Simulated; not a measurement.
# Magnetic order in a calculation of GdAlNi₄

GdAlNi₄ in the orthorhombic space group Cmmm. Collinear spins, PBEsol+U. Red arrows stand for moments up, blue ones for moments down; the arrows' direction in space is only a way to draw them. Other atoms are drawn small. Thin lines mark a cell that repeats in the calculation.

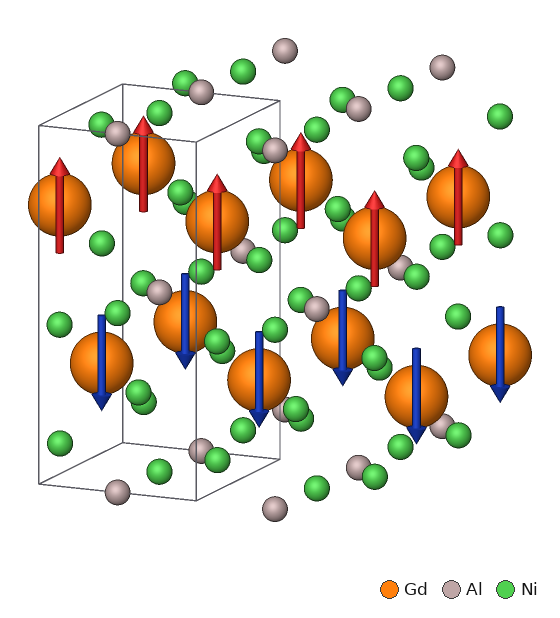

The Gd atoms carry 7.02 μB each, as the program attributes them to the atoms. Counted once each, as many moments point up as down, so the order is antiferromagnetic; the picture shows some atoms more than once. Seen from any one Gd atom, both Gd at 3.99 Å are parallel; of the 4 Gd at 4.88 Å, 2 are parallel and 2 antiparallel; both Gd at 5.00 Å are antiparallel. One run doesn't tell whether another order has a lower energy.

Cost of the run (SCF, PBEsol+U, spin-polarised, GdAlNi4, 12 atoms, k-mesh 10×5×12, cutoff 420 eV): 4.7 min of wall time on 4 threads of Arm Neoverse V2, shared host.
